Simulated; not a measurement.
# Heat capacity of Ag from its phonons

Silver (Ag, space group Fm3̄m, No. 225), with a = 4.148 Å. The phonons behind the curve were computed with PBE by linear response on a 4 × 4 × 4 mesh of wavevectors (a plane-wave cutoff of 1007 eV and 16 × 16 × 16 k-points).

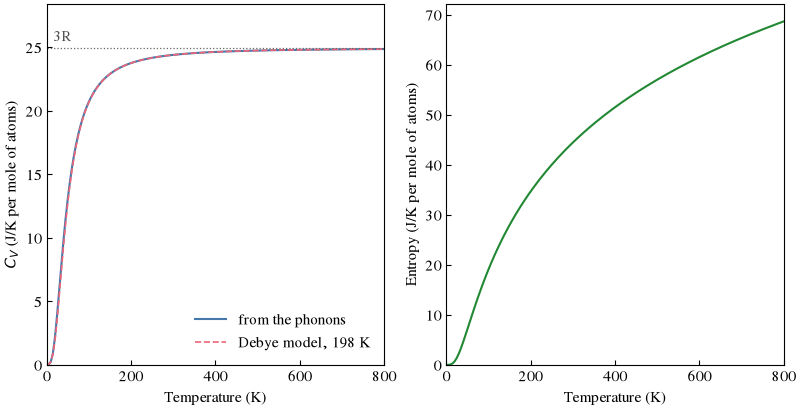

At 300 K the heat capacity is 24.4 J/K per mole of atoms, 98 % of the classical 3R = 24.9. It passes half of the classical value at 48 K. The highest phonon frequency is 158 cm⁻¹, which corresponds to 228 K: far below that temperature the stiffest modes are hardly excited. The dashed line is a Debye model with 198 K, taken from the second moment of the spectrum. It departs most near 30 K, where it is 0.5 J/K lower than the sum over the computed modes. The vibrational entropy at 300 K is 44.4 J/K per mole of atoms. All of this is harmonic, at constant volume.

Measured cost: 1.8 min on 16 threads of Arm Neoverse V2, shared host (DFPT phonons and electron-phonon coupling, PBE, Ag, 1 atom, k-mesh 16×16×16, cutoff 1006.8 eV, q-mesh 4×4×4).
